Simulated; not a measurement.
ScTi2Al12: geometry relaxation (part 1 of 2)

System: ScTi2Al12 (defect cell, 15 atoms in the cell).
Method: DFT PBE, scalar-relativistic, plane waves, PAW, no spin polarisation.

The structure derives from a Materials Project entry. It belongs to a series of runs on one base structure; here: Sc after trading places with the vacancy, charge +0, atoms relaxed.

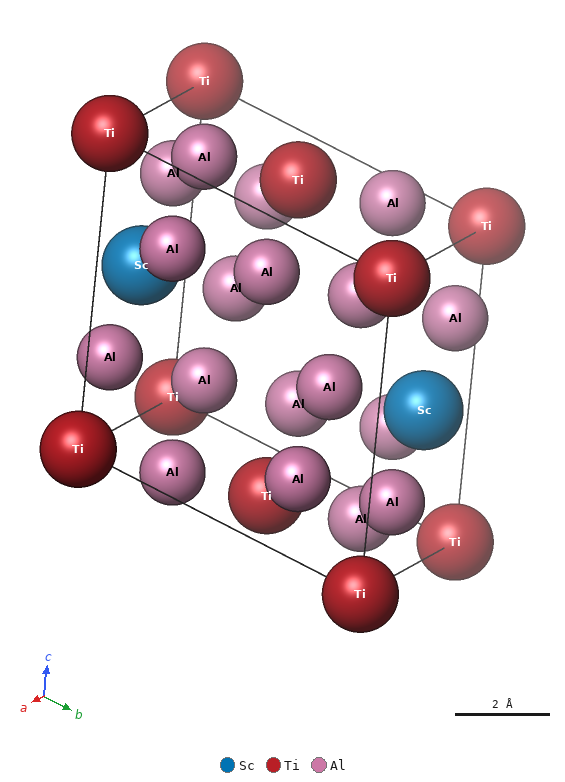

*The starting structure (spheres-only view of the cell of the calculation, seen slightly off an axis). An atom can appear more than once, as a periodic image.*

The input
```yaml
crystal:
  lattice:
    - [-3.9797267086, 3.9797267086, 3.9797267086]
    - [3.9797267086, -3.9797267086, 3.9797267086]
    - [3.9797267086, 3.9797267086, -3.9797267086]
  atoms:
    - { symbol: Sc, position: [-0.5, 0.0, 0.5] }
    - { symbol: Ti, position: [0.5, 0.5, 0.0] }
    - { symbol: Ti, position: [0.0, 0.0, 0.0] }
    - { symbol: Al, position: [0.25, 0.25, 0.5] }
    - { symbol: Al, position: [0.75, 0.75, 0.5] }
    - { symbol: Al, position: [0.75, 0.25, 0.0] }
    - { symbol: Al, position: [0.25, 0.75, 0.0] }
    - { symbol: Al, position: [0.25, 0.5, 0.25] }
    - { symbol: Al, position: [0.75, 0.0, 0.25] }
    - { symbol: Al, position: [0.75, 0.5, 0.75] }
    - { symbol: Al, position: [0.25, 0.0, 0.75] }
    - { symbol: Al, position: [0.5, 0.75, 0.75] }
    - { symbol: Al, position: [0.0, 0.25, 0.75] }
    - { symbol: Al, position: [0.0, 0.75, 0.25] }
    - { symbol: Al, position: [0.5, 0.25, 0.25] }
basis:
  ecutwfc: 420
  xc_grid: 2
kpoints:
  mp_grid: { grid: [4, 4, 4], shift: [0.5, 0.5, 0.5] }
hamiltonian:
  xc: pbe
scf:
  occupations: { method: gaussian, width: 0.1 }
output:
  forces: true
  stress: false
  eigenvalues: true
  write_density: true
  write_potential: true
  elf: true
  volumetric_format: npy
relax:
  adjacent_minimum: "off"
  f_tol: 0.02
  max_steps: 60
```

Launch command:
```bash
dft run input.yaml --threads 4 --pin off --max-ram 10240MiB --backend cpu --events-out ev --progress --plain --runs-dir out
```

What the program printed
```
Engine: dft, aarch64-unknown-linux-gnu
Pseudopotentials: kind: paw
Pseudopotential: Sc, paw, valence charge 11, recommended cutoff 420 eV (normal), Sc.paw
Pseudopotential: Ti, paw, valence charge 12, recommended cutoff 420 eV (normal), Ti.paw
Pseudopotential: Al, paw, valence charge 3, recommended cutoff 420 eV (normal), Al.paw
Functional definition: PBE
  parameter kappa = 0.804
  parameter beta = 0.06672455060314922
  exchange = pbe_x(kappa = kappa, mu = beta*pi^2/3)
  correlation = pbe_c(beta = beta)
Crystal: 15 atoms, lattice volume = 252.127 Å³
Basis set: ecut = 420 eV, 4921 PW (Γ), exchange–correlation on 96×96×96 points (8 copies of the dense FFT grid, shifted against one another)
Bands: 51, of which v1, the nominal top of the filled ones, is band 36 counted from 1 (35 counted from 0)
Symmetry: 16 space group operations
Space group: I4/mmm (ITA 139), of the structure as read, at distance tolerance 6.3e-5 Å
k-points: 11 of 64
Non-local potential: Sc, projectors of the file, l = 0: 3, l = 1: 2, l = 2: 3, l = 3: 1
Non-local potential: Ti, projectors of the file, l = 0: 3, l = 1: 2, l = 2: 3, l = 3: 1
Non-local potential: Al, projectors of the file, l = 0: 2, l = 1: 2, l = 2: 1
PAW form: soft (Blöchl's): semilocal exchange-correlation on the pseudo side does not see the compensation charge
PAW one-centre angular grid: Sc, 590 points (default); XC on 64 Gauss nodes
PAW one-centre angular grid: Ti, 590 points (default); XC on 64 Gauss nodes
PAW one-centre angular grid: Al, 110 points (default); XC on 64 Gauss nodes
Initial density: superposition of atomic densities (neutral atoms: chi_scale 0, normalization atom), corrected by the library's trained network
Initial wavefunctions: pseudopotential atomic-orbital guess
Functional: x = pbe(κ = 0.804, μ = 0.2195149727645171), c = pbe(β = 0.06672455060314922)
SCF iter   1: F=—  HF=-13589.974596 eV  |F-HF|=—  |Δ(HF+E_count)|=         —  Δρ=3.00e-3  dr2=5.80e-2  ethr=1.77e-3  ⟨swp⟩=9.6  Hψ=2959  notcnv=0
preconditioner: auto → Kerker (q_TF=auto, 2.209 Å⁻¹)  [metal: Δε(μ)=0.023 eV  Ē_g=5.633 eV  σ=0.100 eV  W_gap=0.13  n_scr=42 (ndim 8)  ℏωp=16.0 eV  f_vac=0.000  D(μ)=4.84/eV (n_scr^D=18)]
SCF iter   2: F=—  HF=-13589.972304 eV  |F-HF|=—  |Δ(HF+E_count)|=   2.29e-3  Δρ=1.63e-3  dr2=1.60e-2  ethr=8.17e-5  ⟨swp⟩=1.0  Hψ=649  notcnv=0
SCF iter   3: F=—  HF=-13589.971038 eV  |F-HF|=—  |Δ(HF+E_count)|=   1.27e-3  Δρ=3.96e-4  dr2=7.94e-4  ethr=2.25e-5  ⟨swp⟩=2.1  Hψ=636  notcnv=0
SCF iter   4: F=—  HF=-13589.971473 eV  |F-HF|=—  |Δ(HF+E_count)|=   4.34e-4  Δρ=1.45e-4  dr2=1.11e-4  ethr=1.12e-6  ⟨swp⟩=2.1  Hψ=664  notcnv=0
SCF iter   5: F=—  HF=-13589.971543 eV  |F-HF|=—  |Δ(HF+E_count)|=   7.06e-5  Δρ=4.75e-5  dr2=2.03e-5  ethr=1.56e-7  ⟨swp⟩=2.0  Hψ=703  notcnv=0
SCF iter   6: F=-13589.971556 eV  HF=-13589.971555 eV  |F-HF|=6.39e-7  |Δ(HF+E_count)|=   1.21e-5  Δρ=1.97e-5  dr2=3.73e-6  ethr=1.41e-8  ⟨swp⟩=16.8  Hψ=4691  notcnv=0
SCF 1 converged in 6 iterations: F = -13589.971556 eV  dr2 = 3.73e-6
  Residual-converged pass: ⟨swp⟩=1.0  Hψ=605  notcnv=0  max |occ|·‖R‖ = 7.0e-9 eV (tolerance 1.0e-8 eV)  dr2=3.73e-6  dr2_onsite=3.06e-8  max |Δocc| = 8.3e-12
  greatest PAW one-centre occupation: 0.999 electrons in one spin orbital (limit 2), on the Ti atom at site 2 (counted from 0), in its partial waves of l = 0
relax step   1: F+E_penalty+E_count = -13589.97155602 eV  Δ(F+E_penalty+E_count) = +0.000e0 eV  max|allowed force component| = 4.163e-1 eV/Å  Δτ_max = 0.0000 Å  (6 SCF iters, dr2 threshold 1.00e-5 eV, accepted)
Initial density: handed on by an earlier stage of this run
Initial wavefunctions: those handed on with the density
iter 1 solved again at ethr=9.83e-4 eV; its pass at ethr=3.10e-3 eV (dr2=6.98e-1 eV) is discarded
SCF iter   1: F=—  HF=-13590.170175 eV  |F-HF|=—  |Δ(HF+E_count)|=         —  Δρ=7.80e-3  dr2=6.94e-1  ethr=9.83e-4  ⟨swp⟩=1.2  Hψ=1960  notcnv=0  defer=89
preconditioner: auto → Kerker (q_TF=auto, 2.209 Å⁻¹)  [metal: Δε(μ)=0.044 eV  Ē_g=5.640 eV  σ=0.100 eV  W_gap=0.25  n_scr=42 (ndim 8)  ℏωp=16.0 eV  f_vac=0.000  D(μ)=3.85/eV (n_scr^D=18)]
SCF iter   2: F=—  HF=-13590.100204 eV  |F-HF|=—  |Δ(HF+E_count)|=   7.00e-2  Δρ=3.68e-3  dr2=1.69e-1  ethr=9.77e-4  ⟨swp⟩=2.0  Hψ=553  notcnv=0  defer=89
SCF iter   3: F=—  HF=-13590.077099 eV  |F-HF|=—  |Δ(HF+E_count)|=   2.31e-2  Δρ=7.44e-4  dr2=3.03e-3  ethr=2.38e-4  ⟨swp⟩=2.0  Hψ=613  notcnv=0  defer=89
SCF iter   4: F=—  HF=-13590.076781 eV  |F-HF|=—  |Δ(HF+E_count)|=   3.18e-4  Δρ=1.91e-4  dr2=3.31e-4  ethr=4.27e-6  ⟨swp⟩=2.0  Hψ=780  notcnv=0  defer=91
iter 5 did not close the SCF: its close was put off for the readings that it lacked (scf_convergence_deferred on its scf_iter line)
SCF iter   5: F=-13590.076737 eV  HF=-13590.076740 eV  |F-HF|=2.72e-6  |Δ(HF+E_count)|=   4.09e-5  Δρ=3.22e-5  dr2=6.40e-6  ethr=4.66e-7  ⟨swp⟩=2.2  Hψ=644  notcnv=0  defer=91
SCF iter   6: F=-13590.076739 eV  HF=-13590.076739 eV  |F-HF|=1.37e-7  |Δ(HF+E_count)|=   9.70e-7  Δρ=1.21e-5  dr2=8.40e-7  ethr=9.01e-9  ⟨swp⟩=16.0  Hψ=4485  notcnv=0
SCF 2 converged in 6 iterations: F = -13590.076739 eV  dr2 = 8.40e-7
relax step   2: F+E_penalty+E_count = -13590.07673860 eV  Δ(F+E_penalty+E_count) = -1.052e-1 eV  max|allowed force component| = 1.892e-1 eV/Å  Δτ_max = 0.0974 Å  (6 SCF iters, dr2 threshold 1.08e-5 eV, accepted)
SCF iter   1: F=—  HF=-13590.112779 eV  |F-HF|=—  |Δ(HF+E_count)|=         —  Δρ=2.62e-3  dr2=7.73e-2  ethr=8.88e-4  ⟨swp⟩=2.1  Hψ=984  notcnv=0  defer=92
preconditioner: auto → Kerker (q_TF=auto, 2.209 Å⁻¹)  [metal: Δε(μ)=0.031 eV  Ē_g=5.612 eV  σ=0.100 eV  W_gap=0.17  n_scr=42 (ndim 8)  ℏωp=16.0 eV  f_vac=0.000  D(μ)=5.08/eV (n_scr^D=18)]
SCF iter   2: F=—  HF=-13590.106107 eV  |F-HF|=—  |Δ(HF+E_count)|=   6.67e-3  Δρ=1.26e-3  dr2=1.93e-2  ethr=1.09e-4  ⟨swp⟩=1.0  Hψ=649  notcnv=0  defer=92
SCF iter   3: F=—  HF=-13590.103618 eV  |F-HF|=—  |Δ(HF+E_count)|=   2.49e-3  Δρ=1.62e-4  dr2=1.57e-4  ethr=2.72e-5  ⟨swp⟩=2.1  Hψ=585  notcnv=0  defer=92
SCF iter   4: F=—  HF=-13590.103742 eV  |F-HF|=—  |Δ(HF+E_count)|=   1.24e-4  Δρ=3.93e-5  dr2=5.74e-6  ethr=2.21e-7  ⟨swp⟩=2.1  Hψ=708  notcnv=0  defer=92
iter 5 did not close the SCF: its close was put off for the readings that it lacked (scf_convergence_deferred on its scf_iter line)
SCF iter   5: F=-13590.103740 eV  HF=-13590.103741 eV  |F-HF|=2.46e-7  |Δ(HF+E_count)|=   9.90e-7  Δρ=1.05e-5  dr2=7.00e-7  ethr=8.08e-9  ⟨swp⟩=2.3  Hψ=755  notcnv=0  defer=92
SCF iter   6: F=-13590.103741 eV  HF=-13590.103741 eV  |F-HF|=1.70e-8  |Δ(HF+E_count)|=   5.40e-8  Δρ=3.58e-6  dr2=8.07e-8  ethr=9.86e-10  ⟨swp⟩=14.3  Hψ=4098  notcnv=0
SCF 3 converged in 6 iterations: F = -13590.103741 eV  dr2 = 8.07e-8
relax step   3: F+E_penalty+E_count = -13590.10374066 eV  Δ(F+E_penalty+E_count) = -2.700e-2 eV  max|allowed force component| = 5.407e-3 eV/Å  Δτ_max = 0.0271 Å  (6 SCF iters, dr2 threshold 2.24e-6 eV, accepted)
iter 1 solved again at ethr=1.15e-10 eV; its pass at ethr=3.10e-3 eV (dr2=8.15e-8 eV) is discarded
SCF iter   1: F=—  HF=-13590.103552 eV  |F-HF|=—  |Δ(HF+E_count)|=         —  Δρ=3.53e-6  dr2=8.28e-8  ethr=1.15e-10  ⟨swp⟩=1.0  Hψ=1386  notcnv=0
preconditioner: auto → Kerker (q_TF=auto, 2.209 Å⁻¹)  [metal: Δε(μ)=0.016 eV  Ē_g=5.617 eV  σ=0.100 eV  W_gap=0.09  n_scr=42 (ndim 8)  ℏωp=16.0 eV  f_vac=0.000  D(μ)=4.91/eV (n_scr^D=18)]
SCF iter   2: F=—  HF=-13590.103741 eV  |F-HF|=—  |Δ(HF+E_count)|=   1.88e-4  Δρ=2.72e-6  dr2=5.05e-8  ethr=1.15e-10  ⟨swp⟩=6.0  Hψ=2868  notcnv=0
iter 3 did not close the SCF: its close was put off for the readings that it lacked (scf_convergence_deferred on its scf_iter line)
SCF iter   3: F=-13590.103741 eV  HF=-13590.103741 eV  |F-HF|=1.14e-9  |Δ(HF+E_count)|=   2.09e-8  Δρ=1.21e-6  dr2=1.15e-8  ethr=7.11e-11  ⟨swp⟩=2.0  Hψ=688  notcnv=0
iter 4 did not close the SCF: its close was put off for the readings that it lacked (scf_convergence_deferred on its scf_iter line)
SCF iter   4: F=-13590.103741 eV  HF=-13590.103741 eV  |F-HF|=2.03e-9  |Δ(HF+E_count)|=   4.25e-9  Δρ=8.74e-7  dr2=3.73e-9  ethr=1.62e-11  ⟨swp⟩=2.0  Hψ=700  notcnv=0
iter 5 did not close the SCF: its close was put off for the readings that it lacked (scf_convergence_deferred on its scf_iter line)
SCF iter   5: F=-13590.103741 eV  HF=-13590.103741 eV  |F-HF|=1.78e-10  |Δ(HF+E_count)|=  1.38e-10  Δρ=2.79e-7  dr2=3.38e-10  ethr=5.25e-12  ⟨swp⟩=2.0  Hψ=656  notcnv=0
SCF iter   6: F=-13590.103741 eV  HF=-13590.103741 eV  |F-HF|=3.64e-12  |Δ(HF+E_count)|=  3.64e-11  Δρ=3.80e-8  dr2=4.36e-12  ethr=1.00e-12  ⟨swp⟩=4.2  Hψ=2324  notcnv=0
SCF 4 converged in 6 iterations: F = -13590.103741 eV  dr2 = 4.36e-12
relax step   4: F+E_penalty+E_count = -13590.10374068 eV  Δ(F+E_penalty+E_count) = -1.965e-8 eV  max|allowed force component| = 5.391e-3 eV/Å  Δτ_max = 0.0000 Å  (6 SCF iters, accepted)
```

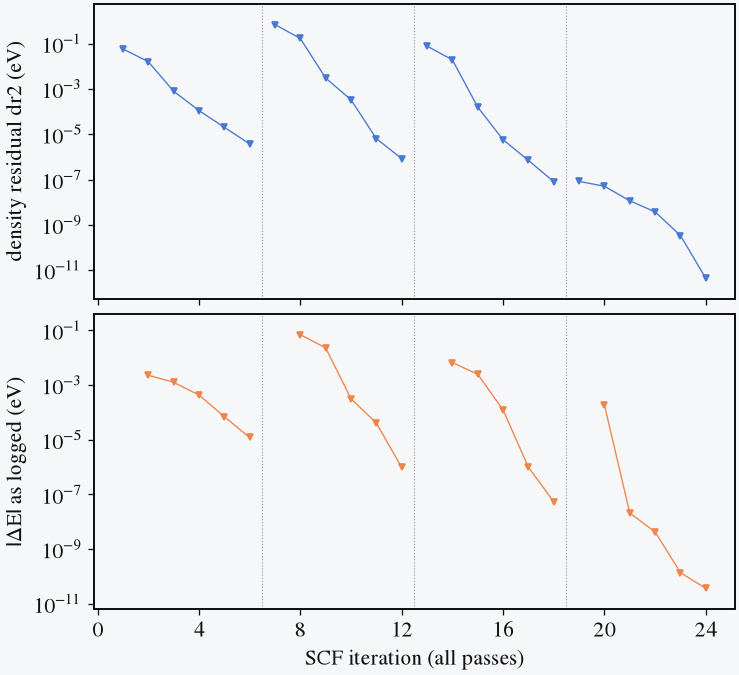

*Convergence of the self-consistent field: density residual dr2 and size of the energy change against the SCF iteration. The dotted lines part the SCF passes of the relaxation: geometry steps, rejected trials and re-solves on a re-selected basis.*

The passes take 6, 6, 6 and 6 iterations.

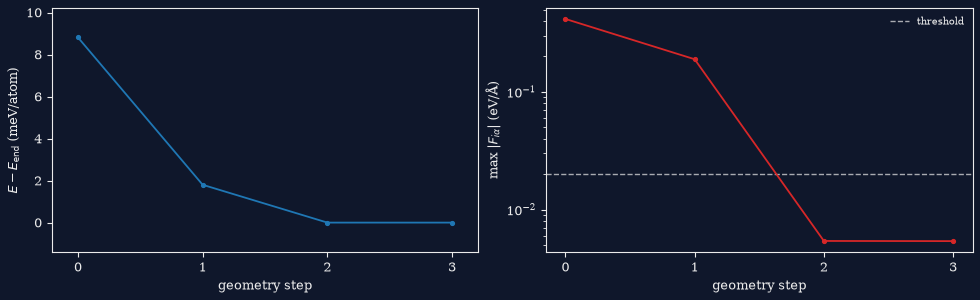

*Progress of the relaxation, step by step (the first geometry is step 0 here and step 1 in the log).*

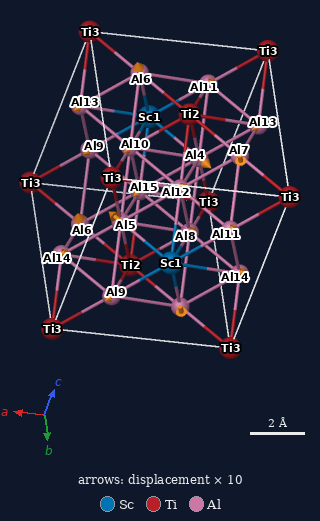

*The starting structure with the displacements as orange arrows, magnified 10 times (ball-and-stick view of the cell of the calculation, seen at an oblique angle).*

The energy falls by 8.8 meV per atom in 3 geometry steps. The largest force component goes from 0.42 to 0.0054 eV/Å. The largest moves, 0.070 Å, are those of Al4, Al5, Al6 and Al7. Sc and Ti stay in place. The cell doesn't change. Among the contacts that change: Sc1–Al4 2.814 → 2.884 Å, Al4–Al10 2.814 → 2.873 Å, Al4–Al12 2.814 → 2.757 Å, Sc1–Al10 2.814 → 2.838 Å. (Atoms are counted from 1 in the order of the input.)

```
SCF converged after 6 iterations
Free energy (F): -13590.103741 eV
Harris-Foulkes:  -13590.103741 eV  (|F-HF|=3.64e-12)
Internal energy: -13590.079173 eV  (E = F + TS)
E sigma→0 (E₀):  -13590.091457 eV
Entropy (-TS):   -0.024568 eV (-1.638 meV/atom)
Fermi energy:    8.821504 eV
--- Per-component energies (eV) ---
  E_band       = -436.355491
  E_kinetic    = 1089.178914
  E_local      = -3787.760959  (includes V_loc(G=0)·N_el)
  E_nonlocal   = 227.333521
  E_hartree    = 1633.437504
  E_xc         = -779.854243
  E_vxc        = -725.615700  (∫ρ·V_xc dr)
  E_paw        = -8662.675722  (= ΣΔE_a)
  E_vpaw       = -506.366485  (= ΣTr[D̂ρ^β])
  E_aug_tail   = 0.000234  (compensation charges beyond the density's cutoff)
  E_ewald      = -3309.738421
  E_smearing   = -0.024568  (= −TS)
  E_closure    = -0.000000  (closes the sum)
  Σ components = -13590.103741   (vs F -13590.103741, Δ=0.00e0)
```

Timing: the PBE relaxation behind this (15 atoms in its input) needed 12 s on 4 threads of Arm Neoverse V1, with a peak memory of 0.78 GiB. The host was shared with other jobs. The program was a development build.
